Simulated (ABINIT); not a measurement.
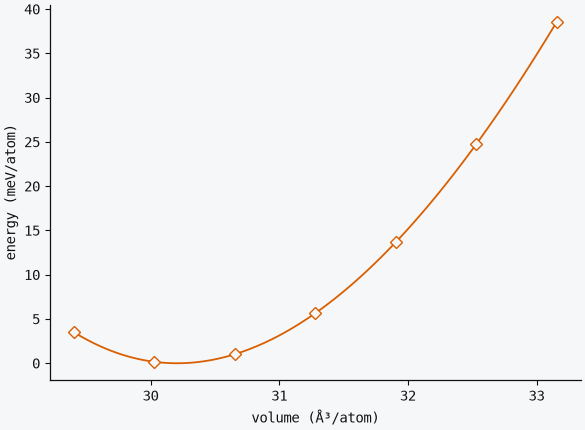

Plotted: energy against volume for SnTe, space group Fm-3m (No. 225).

Structure:
```yaml
crystal:
  lattice:
    - [0.00000, 3.15085, 3.15085]
    - [3.15085, 0.00000, 3.15085]
    - [3.15085, 3.15085, 0.00000]
  atoms:
    - { symbol: Te, position: [0.50000, 0.50000, 0.50000] }
    - { symbol: Sn, position: [0.00000, 0.00000, 0.00000] }
```

Method: plane-wave DFT, no spin polarisation; energies at scaled volumes of the given cell, shape and fractions fixed, counted from the fit's minimum, third-order Birch-Murnaghan fit (ABINIT 10.8.3). Level: LDA-VWN.

k mesh 7×7×7; occupations Fermi–Dirac; smearing width 0.05 eV; potentials JTH PAW LDA v2.0; wave cutoff 408.2 eV; program settings ecut fine grid 816.342 eV.

Question: How stiff is the solid, and where is its volume at rest?

Answer: A third-order Birch–Murnaghan fit gives V0 = 30.21 Å³/atom, B0 = 50.4 GPa and B′ = 4.2.

Limits of the calculation: pressures at fixed basis lie under the slope of the energies; the cutoff is too low for a sound stress, which is left out.

Run time: the LDA-VWN equation of state behind this (2 atoms in its input) needed 64 s on one thread of Arm Neoverse V1. Command: `abinit run.abi > log 2>&1`. The host was shared with other jobs, which can slow a run.
